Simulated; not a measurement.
Geometry relaxation, with input and output: SiH$_{3}$TeF

SiH$_{3}$TeF, computed with RKS PBE-D4/def2-SVP.

Figures and captions count atoms from 1; the log counts them from 0 in places.

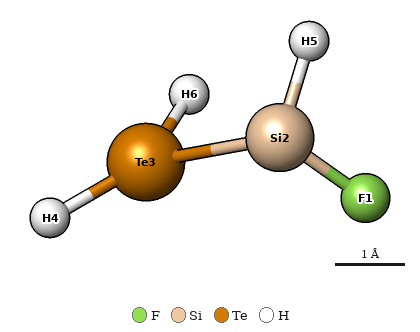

The input geometry (ball-and-stick view, seen at a tilt; atoms are numbered from 1 in the order of the input).

Input
```yaml
crystal:
  periodic: [false, false, false]
  atoms:
    - {symbol: F, position_ang: [-1.847038, 0.034751, 0.192705]}
    - {symbol: Si, position_ang: [-0.402231, -0.109175, -0.477822]}
    - {symbol: Te, position_ang: [1.344035, -0.737690, 1.159171]}
    - {symbol: H, position_ang: [2.095681, -2.248639, 1.249518]}
    - {symbol: H, position_ang: [-0.082161, 1.193580, -1.101364]}
    - {symbol: H, position_ang: [1.455291, 0.826664, 1.694917]}
basis:
  gaussian: {orbitals: def2-SVP}
hamiltonian: {xc: pbe, dispersion: d4}
relax: {f_tol: 0.03, max_steps: 250}
```

Machine: 2 threads of Arm Neoverse V1, 95 GiB of memory available, shared host.

Command:
```bash
dft run in.yaml --threads 2 --pin off --events-out ev --progress --plain --max-ram 4352MiB
```

Log
```
Functional definition: PBE
  name "PBE"
  cite "Perdew, Burke & Ernzerhof, Phys. Rev. Lett. 77, 3865 (1996) doi:10.1103/PhysRevLett.77.3865"
  parent pbe
  parameter kappa = 0.804
  parameter beta = 0.06672455060314922
  exchange = pbe_x(kappa = kappa, mu = beta*pi^2/3)
  correlation = pbe_c(beta = beta)
838 factors; their error is unknown
mean field evaluation 1: about -17918.7433 eV, gradient 3.4e1 eV
mean field evaluation 2: about -17883.8423 eV, gradient 1.2e2 eV
mean field evaluation 4: about -17916.5253 eV, gradient 3.0e1 eV
mean field evaluation 8: about -17921.6940 eV, gradient 1.4e-2 eV
mean field evaluation 16: about -17921.2141 eV, gradient 5.5e-1 eV
mean field -17921.65431879 eV, -658.6086484818 hartree, gradient 9.5e-6 eV, S^2 0.000000; 1 other end points of the search recorded, 0 dependent functions left out
the calculation of the forces begins
reference -17921.65435289 eV, -658.6086497351 hartree; 25, 25 occupied and 48, 48 virtual orbitals, 838 factors
relax step   1: F+E_penalty+E_count = -17921.79224555 eV  Δ(F+E_penalty+E_count) = +0.000e0 eV  max|allowed force component| = 3.339e0 eV/Å  Δτ_max = 0.0000 Å  (87 SCF iters, accepted)
these checks for a lower state are left out or cut short: starts, cluster_reference, orbital_swaps, neighbouring_geometries, increment
838 factors; their error is unknown
mean field evaluation 32: about -17922.2457 eV, gradient 9.0e0 eV
mean field -17922.66150428 eV, -658.6456618659 hartree, gradient 1.3e-5 eV, S^2 0.000000; 1 other end points of the search recorded, 0 dependent functions left out
[... from here on the field's lines of each further geometry are left out, up to the last ...]
relax step   2: F+E_penalty+E_count = -17922.79789897 eV  Δ(F+E_penalty+E_count) = -1.006e0 eV  max|allowed force component| = 1.993e0 eV/Å  Δτ_max = 0.1949 Å  (50 SCF iters, accepted)
relax step   3: F+E_penalty+E_count = -17923.47156685 eV  Δ(F+E_penalty+E_count) = -6.737e-1 eV  max|allowed force component| = 1.307e0 eV/Å  Δτ_max = 0.1948 Å  (34 SCF iters, accepted)
relax step   4: F+E_penalty+E_count = -17923.95648682 eV  Δ(F+E_penalty+E_count) = -4.849e-1 eV  max|allowed force component| = 1.151e0 eV/Å  Δτ_max = 0.1950 Å  (34 SCF iters, accepted)
relax step   5: F+E_penalty+E_count = -17924.25075652 eV  Δ(F+E_penalty+E_count) = -2.943e-1 eV  max|allowed force component| = 1.014e0 eV/Å  Δτ_max = 0.1998 Å  (33 SCF iters, accepted)
relax step   6: F+E_penalty+E_count = -17924.42724316 eV  Δ(F+E_penalty+E_count) = -1.765e-1 eV  max|allowed force component| = 1.476e0 eV/Å  Δτ_max = 0.1950 Å  (28 SCF iters, accepted)
relax step   7: F+E_penalty+E_count = -17924.55425428 eV  Δ(F+E_penalty+E_count) = -1.270e-1 eV  max|allowed force component| = 5.117e-1 eV/Å  Δτ_max = 0.1472 Å  (35 SCF iters, accepted)
relax step   8: F+E_penalty+E_count = -17924.60577334 eV  Δ(F+E_penalty+E_count) = -5.152e-2 eV  max|allowed force component| = 1.936e-1 eV/Å  Δτ_max = 0.1781 Å  (35 SCF iters, accepted)
relax step   9: F+E_penalty+E_count = -17924.61205757 eV  Δ(F+E_penalty+E_count) = -6.284e-3 eV  max|allowed force component| = 9.997e-2 eV/Å  Δτ_max = 0.1091 Å  (28 SCF iters, accepted)
relax step  10: F+E_penalty+E_count = -17924.61638335 eV  Δ(F+E_penalty+E_count) = -4.326e-3 eV  max|allowed force component| = 9.820e-2 eV/Å  Δτ_max = 0.0555 Å  (28 SCF iters, accepted)
relax step  11: F+E_penalty+E_count = -17924.62097976 eV  Δ(F+E_penalty+E_count) = -4.596e-3 eV  max|allowed force component| = 1.420e-1 eV/Å  Δτ_max = 0.1392 Å  (27 SCF iters, accepted)
relax step  12: F+E_penalty+E_count = -17924.62124202 eV  Δ(F+E_penalty+E_count) = -2.623e-4 eV  max|allowed force component| = 4.754e-1 eV/Å  Δτ_max = 0.1803 Å  (28 SCF iters, accepted)
relax step  13: F+E_penalty+E_count = -17924.63422092 eV  Δ(F+E_penalty+E_count) = -1.298e-2 eV  max|allowed force component| = 2.616e-1 eV/Å  Δτ_max = 0.0492 Å  (27 SCF iters, accepted)
relax step  14: F+E_penalty+E_count = -17924.64069853 eV  Δ(F+E_penalty+E_count) = -6.478e-3 eV  max|allowed force component| = 1.620e-1 eV/Å  Δτ_max = 0.0843 Å  (27 SCF iters, accepted)
relax step  15: F+E_penalty+E_count = -17924.64510793 eV  Δ(F+E_penalty+E_count) = -4.409e-3 eV  max|allowed force component| = 1.942e-1 eV/Å  Δτ_max = 0.0946 Å  (28 SCF iters, accepted)
relax step  16: F+E_penalty+E_count = -17924.64634193 eV  Δ(F+E_penalty+E_count) = -1.234e-3 eV  max|allowed force component| = 1.122e-1 eV/Å  Δτ_max = 0.0596 Å  (27 SCF iters, accepted)
relax step  17: F+E_penalty+E_count = -17924.64825810 eV  Δ(F+E_penalty+E_count) = -1.916e-3 eV  max|allowed force component| = 7.102e-2 eV/Å  Δτ_max = 0.0337 Å  (29 SCF iters, accepted)
relax step  18: F+E_penalty+E_count = -17924.64886855 eV  Δ(F+E_penalty+E_count) = -6.104e-4 eV  max|allowed force component| = 3.432e-2 eV/Å  Δτ_max = 0.0116 Å  (29 SCF iters, accepted)
the calculation of the forces begins
reference -17924.50945989 eV, -658.7135729821 hartree; 25, 25 occupied and 48, 48 virtual orbitals, 838 factors
relax step  19: F+E_penalty+E_count = -17924.64901849 eV  Δ(F+E_penalty+E_count) = -1.499e-4 eV  max|allowed force component| = 1.951e-2 eV/Å  Δτ_max = 0.0096 Å  (30 SCF iters, accepted)
838 factors; their error is unknown
mean field evaluation 160: about -17881.3167 eV, gradient 1.4e2 eV
```

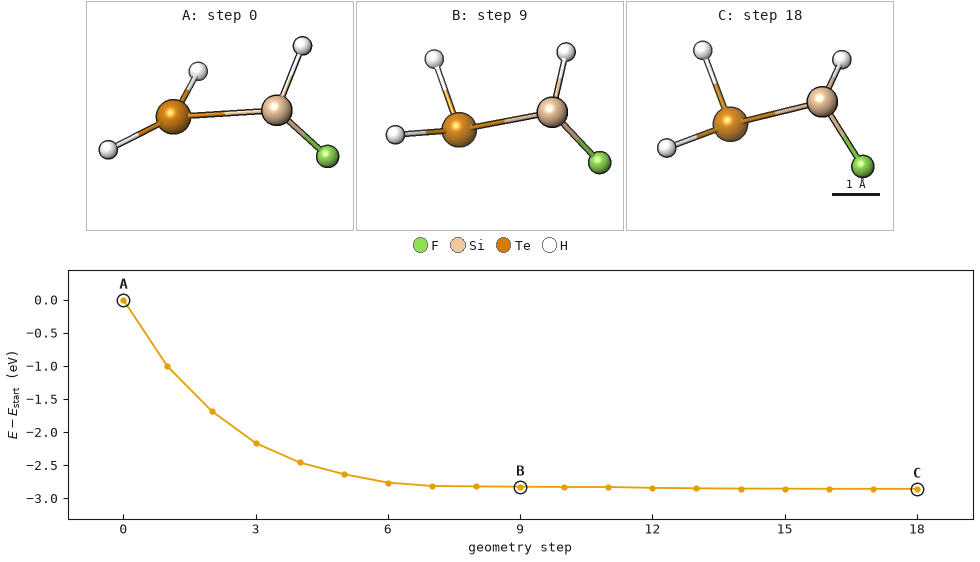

Frames of the relaxation (ball-and-stick view, seen at a tilt) above the curves, on which the letters mark them (the first geometry is step 0 here and step 1 in the log).

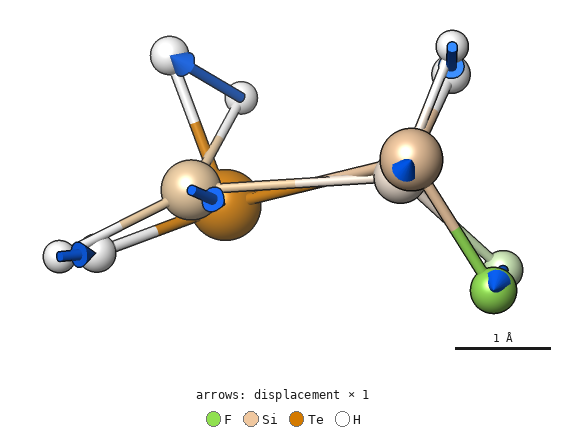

Start (faint) and end (solid) with the displacements as blue arrows, at true length (ball-and-stick view, seen at a tilt). The two geometries are laid on each other by the best rigid fit. The largest move after the best rigid fit is that of H6, 1.15 Å. By element the largest moves are H 1.15 Å, Te 0.66 Å, F 0.63 Å, Si 0.39 Å. Among the contacts that change: Si2–Te3 2.475 → 2.825 Å, Si2–H5 1.479 → 1.579 Å, F1–Si2 1.599 → 1.674 Å, Te3–H6 1.657 → 1.681 Å. Among the angles that change: H4–Te3–H6 142.8° → 89.3°, Te3–Si2–H5 110.5° → 74.5°, Si2–Te3–H4 125.2° → 103.9°. Over 18 geometry steps the energy falls by 2.857 eV. Largest force component: 3.3 eV/Å at the start, 0.02 eV/Å at the end. (Atoms are counted from 1 in the order of the input.)

```
mean field -17924.50942794 eV, -658.7135718080 hartree, gradient 8.5e-6 eV, S^2 0.000000; 1 other end points of the search recorded, 0 dependent functions left out
the calculation of the forces begins
reference -17924.50945989 eV, -658.7135729821 hartree; 25, 25 occupied and 48, 48 virtual orbitals, 838 factors
Total energy: -17924.64905044 eV, -658.7187028400 hartree
Atom 0 at    -1.863126    -0.445440    -0.276611 Å, force     0.019447     0.004370    -0.010054 eV/Å
Atom 1 at    -0.348326    -0.100660    -0.898981 Å, force    -0.016194    -0.000534     0.018845 eV/Å
Atom 2 at     0.914661    -0.396301     1.610541 Å, force     0.003159    -0.019512    -0.006405 eV/Å
Atom 3 at     1.740696    -1.869286     1.478544 Å, force    -0.006592     0.014926     0.004247 eV/Å
Atom 4 at    -0.191779     1.364211    -0.329598 Å, force    -0.002158    -0.000053    -0.003800 eV/Å
Atom 5 at     2.311452     0.406967     1.133230 Å, force     0.002338     0.000804    -0.002834 eV/Å
Dipole moment:     0.563671    -0.072960     0.478090 e Å
```

Trajectory as extended XYZ (Å, eV, eV/Å), 19 frames, from step=1 to step=19
```
6
Properties=species:S:1:pos:R:3:forces:R:3 step=1 energy=-17921.79225
F    -1.8470    0.0348    0.1927   -1.4697   0.7819   1.2332
Si   -0.4022   -0.1092   -0.4778   -0.3435  -2.5192  -3.3386
Te    1.3440   -0.7377    1.1592   -0.6339  -0.0091  -0.3560
H     2.0957   -2.2486    1.2495    0.9706  -1.1096   0.4069
H    -0.0822    1.1936   -1.1014    0.3095   1.1592   0.2818
H     1.4553    0.8267    1.6949    1.1670   1.6968   1.7726
6
Properties=species:S:1:pos:R:3:forces:R:3 step=2 energy=-17922.79790
F    -1.8476    0.0680    0.2272   -0.4252   0.4335   0.5934
Si   -0.4816   -0.1991   -0.6315   -0.5246  -1.1467  -1.9934
Te    1.3102   -0.7220    1.1362   -0.5314  -0.0354  -0.1722
H     2.1353   -2.2795    1.2697    0.3284   0.5549   0.3028
H    -0.0722    1.2104   -1.0731    0.1546   0.2551   0.3431
H     1.5196    0.8817    1.7887    0.9982  -0.0615   0.9263
6
Properties=species:S:1:pos:R:3:forces:R:3 step=3 energy=-17923.47157
F    -1.8333    0.0975    0.2562    0.2656   0.0131  -0.0874
Si   -0.5746   -0.2669   -0.7886   -0.8009   0.0155  -0.8782
Te    1.2076   -0.7141    1.0974   -0.0270   0.0128   0.5936
H     2.1844   -2.1943    1.3091   -0.1220   1.3068   0.0577
H    -0.0612    1.2008   -1.0471    0.0621  -0.2916   0.2361
H     1.6407    0.8365    1.8902    0.6223  -1.0565   0.0782
6
Properties=species:S:1:pos:R:3:forces:R:3 step=4 energy=-17923.95649
F    -1.8184    0.1011    0.2559    0.2286  -0.1620  -0.2975
Si   -0.6586   -0.2912   -0.9048   -0.4059   0.4839  -0.2375
Te    1.0902   -0.7020    1.1104    0.3626   0.0750   1.1506
H     2.2150   -2.0375    1.3296   -0.2760   1.0920  -0.1639
H    -0.0483    1.1686   -1.0284   -0.0353  -0.3700   0.0213
H     1.7836    0.7205    1.9545    0.1261  -1.1189  -0.4729
6
Properties=species:S:1:pos:R:3:forces:R:3 step=5 energy=-17924.25076
F    -1.8356    0.1169    0.2023    0.0110  -0.2014  -0.0923
Si   -0.6541   -0.3169   -0.9161   -0.0631   0.3813  -0.0776
Te    0.9661   -0.7079    1.2668    0.5417   0.0048   0.9016
H     2.2273   -1.9305    1.2112   -0.4248   0.9842  -0.0745
H     0.0003    1.1068   -0.9755    0.0433  -0.1548  -0.1494
H     1.8595    0.6910    1.9285   -0.1081  -1.0141  -0.5078
6
Properties=species:S:1:pos:R:3:forces:R:3 step=6 energy=-17924.42724
F    -1.8269    0.0812    0.1933   -0.2228  -0.0219  -0.0529
Si   -0.6432   -0.2996   -0.9391    0.0954  -0.0971   0.1117
Te    0.8368   -0.7223    1.4120    1.4763   0.0789   0.2982
H     2.2261   -1.7908    1.1569   -0.8525   0.7241   0.0698
H     0.0241    1.0948   -0.9878    0.1043   0.1450  -0.0695
H     1.9468    0.5962    1.8817   -0.6007  -0.8291  -0.3573
6
Properties=species:S:1:pos:R:3:forces:R:3 step=7 energy=-17924.55425
F    -1.9173    0.0068    0.1040    0.2318  -0.0427  -0.2080
Si   -0.5989   -0.2957   -0.9095   -0.0693   0.2306   0.1513
Te    0.8785   -0.6910    1.4933    0.5117   0.1335   0.1138
H     2.1638   -1.7783    1.1801   -0.3373   0.2980  -0.0460
H     0.0002    1.1724   -0.9594   -0.0885  -0.2872   0.0967
H     2.0372    0.5452    1.8085   -0.2484  -0.3322  -0.1078
6
Properties=species:S:1:pos:R:3:forces:R:3 step=8 energy=-17924.60577
F    -1.9197   -0.1142    0.0027    0.0206  -0.0679  -0.1011
Si   -0.5055   -0.2943   -0.8875   -0.1128  -0.0010   0.1693
Te    0.8728   -0.5774    1.5876    0.1936   0.0226  -0.0814
H     1.9921   -1.7601    1.1362   -0.0811   0.0493   0.0354
H    -0.0458    1.1924   -0.8381    0.0891   0.0588   0.0031
H     2.1696    0.5132    1.7163   -0.1093  -0.0619  -0.0253
6
Properties=species:S:1:pos:R:3:forces:R:3 step=9 energy=-17924.61206
F    -1.9764   -0.1314   -0.0890   -0.0595  -0.0358   0.0876
Si   -0.5010   -0.2923   -0.8549    0.0551  -0.0316  -0.1000
Te    0.8935   -0.5568    1.5962    0.0442   0.0136   0.0434
H     1.9819   -1.7669    1.1616   -0.0387  -0.0125  -0.0051
H    -0.0360    1.1907   -0.7435    0.0559   0.0659   0.0002
H     2.2015    0.5162    1.6467   -0.0571   0.0004  -0.0262
6
Properties=species:S:1:pos:R:3:forces:R:3 step=10 energy=-17924.61638
F    -1.9456   -0.1621   -0.0544   -0.0386   0.0038   0.0154
Si   -0.4904   -0.2811   -0.8722    0.0761   0.0360  -0.0166
Te    0.8835   -0.5520    1.5846   -0.0982  -0.0151   0.0366
H     1.9531   -1.7805    1.1694    0.0466  -0.0271   0.0071
H    -0.0103    1.2036   -0.7224   -0.0379  -0.0110  -0.0064
H     2.1733    0.5315    1.6121    0.0520   0.0134  -0.0362
6
Properties=species:S:1:pos:R:3:forces:R:3 step=11 energy=-17924.62098
F    -1.9208   -0.2515   -0.1055    0.0113   0.0027   0.0150
Si   -0.4287   -0.2267   -0.8682   -0.0551  -0.0894  -0.1420
Te    0.8854   -0.5245    1.6213    0.0505   0.1330   0.0039
H     1.8943   -1.8221    1.2529   -0.0082  -0.0265  -0.0100
H    -0.0897    1.2880   -0.6702    0.0381   0.0119   0.1186
H     2.2231    0.4963    1.4870   -0.0367  -0.0318   0.0144
6
Properties=species:S:1:pos:R:3:forces:R:3 step=12 energy=-17924.62124
F    -1.9063   -0.3701   -0.1782    0.4754   0.1056  -0.1878
Si   -0.3721   -0.1760   -0.8743   -0.4169   0.0569   0.1357
Te    0.8844   -0.4638    1.6413    0.4224   0.1946  -0.1527
H     1.7997   -1.8582    1.3342   -0.0690   0.0831   0.0516
H    -0.1183    1.3507   -0.5216   -0.0716  -0.1978   0.0598
H     2.2761    0.4769    1.3157   -0.3403  -0.2424   0.0933
6
Properties=species:S:1:pos:R:3:forces:R:3 step=13 energy=-17924.63422
F    -1.9108   -0.3409   -0.1537    0.2616   0.0573  -0.1168
Si   -0.4029   -0.1868   -0.8937   -0.1995   0.0329   0.0987
Te    0.8830   -0.4667    1.6055    0.0980   0.0399  -0.0395
H     1.8281   -1.8384    1.3259   -0.0243  -0.0158   0.0336
H    -0.0976    1.3195   -0.5300   -0.0680  -0.0850   0.0243
H     2.2638    0.4728    1.3631   -0.0677  -0.0293  -0.0003
6
Properties=species:S:1:pos:R:3:forces:R:3 step=14 energy=-17924.64070
F    -1.8995   -0.3652   -0.1863    0.1620   0.0339  -0.0574
Si   -0.3944   -0.1531   -0.9060   -0.1305  -0.0117  -0.0208
Te    0.8878   -0.4584    1.5716    0.0312   0.0420   0.0771
H     1.8218   -1.8596    1.4072   -0.0240   0.0052  -0.0219
H    -0.1199    1.3345   -0.4552   -0.0307  -0.0489   0.0381
H     2.2679    0.4612    1.2858   -0.0080  -0.0204  -0.0151
6
Properties=species:S:1:pos:R:3:forces:R:3 step=15 energy=-17924.64511
F    -1.8672   -0.4108   -0.2238    0.0172  -0.0190  -0.0508
Si   -0.3696   -0.1208   -0.9191   -0.0525   0.0180   0.0529
Te    0.8861   -0.4194    1.5730    0.1942  -0.0597  -0.0052
H     1.7759   -1.8649    1.4562   -0.0782   0.0903   0.0123
H    -0.1562    1.3433   -0.3690    0.0071   0.0134  -0.0232
H     2.2947    0.4321    1.1998   -0.0877  -0.0431   0.0140
6
Properties=species:S:1:pos:R:3:forces:R:3 step=16 energy=-17924.64634
F    -1.8855   -0.4218   -0.2794    0.0795  -0.0170  -0.0059
Si   -0.3604   -0.1157   -0.9017   -0.0683   0.0272   0.0072
Te    0.9147   -0.4012    1.5931    0.0880  -0.0718   0.0247
H     1.7568   -1.8749    1.4768   -0.0364   0.1122   0.0043
H    -0.1799    1.3452   -0.3304    0.0137   0.0173  -0.0258
H     2.3178    0.4280    1.1588   -0.0764  -0.0680  -0.0045
6
Properties=species:S:1:pos:R:3:forces:R:3 step=17 energy=-17924.64826
F    -1.8646   -0.4413   -0.2701    0.0523   0.0099  -0.0242
Si   -0.3524   -0.0980   -0.9037   -0.0505  -0.0198   0.0211
Te    0.9157   -0.4049    1.6063    0.0400  -0.0150  -0.0077
H     1.7495   -1.8785    1.4851   -0.0319   0.0710  -0.0151
H    -0.1973    1.3707   -0.3439    0.0122  -0.0162   0.0180
H     2.3126    0.4116    1.1434   -0.0221  -0.0299   0.0079
6
Properties=species:S:1:pos:R:3:forces:R:3 step=18 energy=-17924.64887
F    -1.8664   -0.4409   -0.2735    0.0343   0.0052  -0.0139
Si   -0.3515   -0.1020   -0.9005   -0.0294  -0.0080   0.0191
Te    0.9137   -0.3999    1.6100    0.0306  -0.0269  -0.0128
H     1.7478   -1.8700    1.4773   -0.0269   0.0332   0.0023
H    -0.1928    1.3652   -0.3389    0.0035  -0.0030   0.0049
H     2.3127    0.4073    1.1427   -0.0122  -0.0006   0.0004
6
Properties=species:S:1:pos:R:3:forces:R:3 step=19 energy=-17924.64902
F    -1.8631   -0.4454   -0.2766    0.0194   0.0044  -0.0101
Si   -0.3483   -0.1007   -0.8990   -0.0162  -0.0005   0.0188
Te    0.9147   -0.3963    1.6105    0.0032  -0.0195  -0.0064
H     1.7407   -1.8693    1.4785   -0.0066   0.0149   0.0042
H    -0.1918    1.3642   -0.3296   -0.0022  -0.0001  -0.0038
H     2.3115    0.4070    1.1332    0.0023   0.0008  -0.0028
```

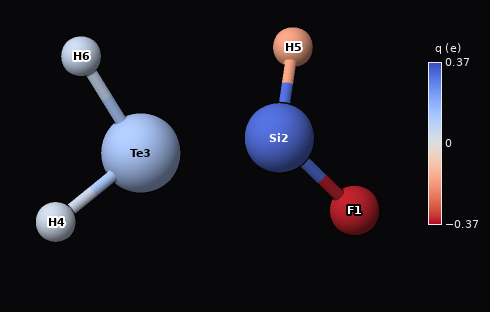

Mulliken charges, as the colour of each atom (ball-and-stick view, seen at a tilt; atoms are numbered from 1 in the order of the input). By element: F −0.35, Si +0.31, Te +0.11 and H −0.16 to +0.05 e.

Key numbers

```tsv
quantity	value
outcome	converged
total energy	−17924.6491 eV
mean-field energy	−17924.5095 eV
dispersion energy	−0.1396 eV
SCF solution under orbital rotations	stable
largest force (length of the vector) at the end	0.025 eV/Å
dipole moment	3.57 D
wall time	26 s (CPU time 48 s)
peak memory	0.14 GiB
```
